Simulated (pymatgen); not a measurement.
# Site occupancy in a powder pattern: Fe for Al in Zr₅Al₃

Zr₅Al₃, tetragonal, space group I4/mcm (No. 140); a = 11.114 Å and c = 5.366 Å (computed by DFT). Kinematic patterns for neutrons of 1.622 Å, with 40 % of the Al atoms replaced at random by Fe. Each pattern is scaled to its strongest line.

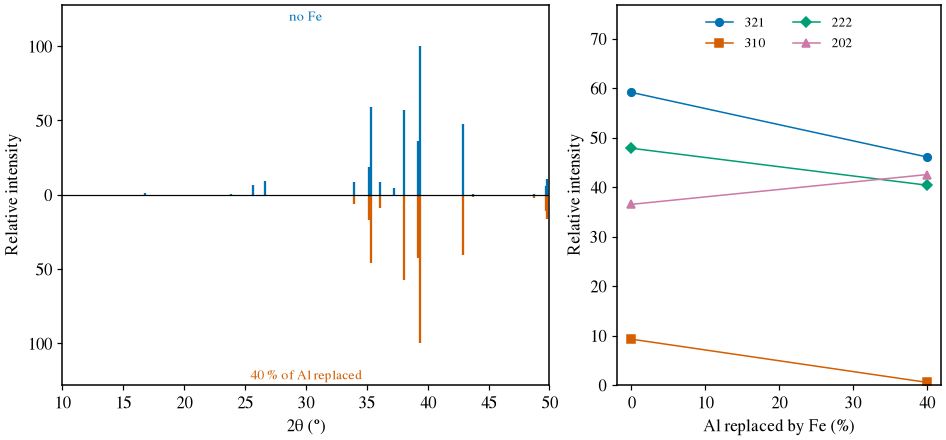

(321) at 35.33° changes most, from 59 % of the strongest line to 46 %. For neutrons Al has a scattering length of 3.4 fm and Fe one of 9.4 fm, so the site's average goes to 5.8 fm. The cell was kept fixed, so the lines stay where they are; in a real solid solution the lattice constants would change too and shift them. The structure is taken as given: this run doesn't tell whether it is the form that the compound takes at room conditions.

What the underlying runs cost (pymatgen, neutron powder pattern, Zr5Al3): 2 runs, 1.4 to 1.5 s each, on 1 thread of Arm Neoverse V1, shared host.
